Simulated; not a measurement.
# Ba₂FeMoO₆: which moments are parallel?

Ba₂FeMoO₆ (space group Fm3̄m, No. 225). Collinear spins, PBE+U. Arrows show the moments; their direction in space is only a way to draw them. Other atoms are drawn small. Thin lines mark a cell that repeats in the calculation.

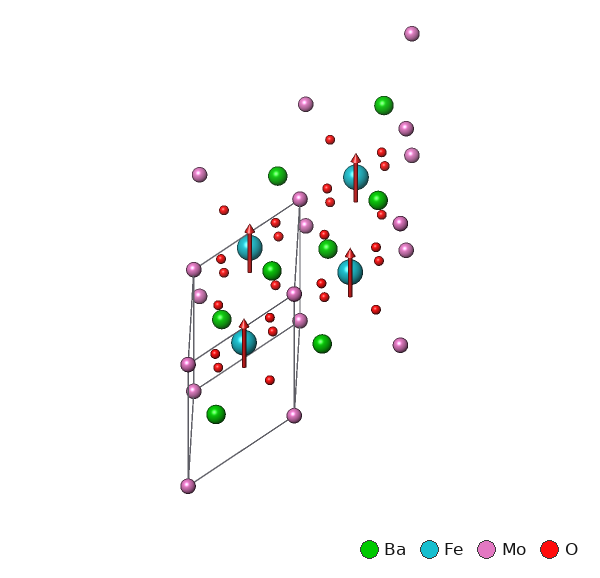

The Fe atoms carry 3.44 μB each, as the program attributes them to the atoms. The cell that ran holds one such atom, so the moments of all Fe atoms are parallel by construction. Whether this order is the lowest in energy takes runs of other orders to tell.

Cost of the run (SCF, PBE+U, spin-polarised, Ba2FeMoO6, 10 atoms, k-mesh 6×6×6, cutoff 420 eV): 2.9 min of wall time on 8 threads of Arm Neoverse V1, shared host.
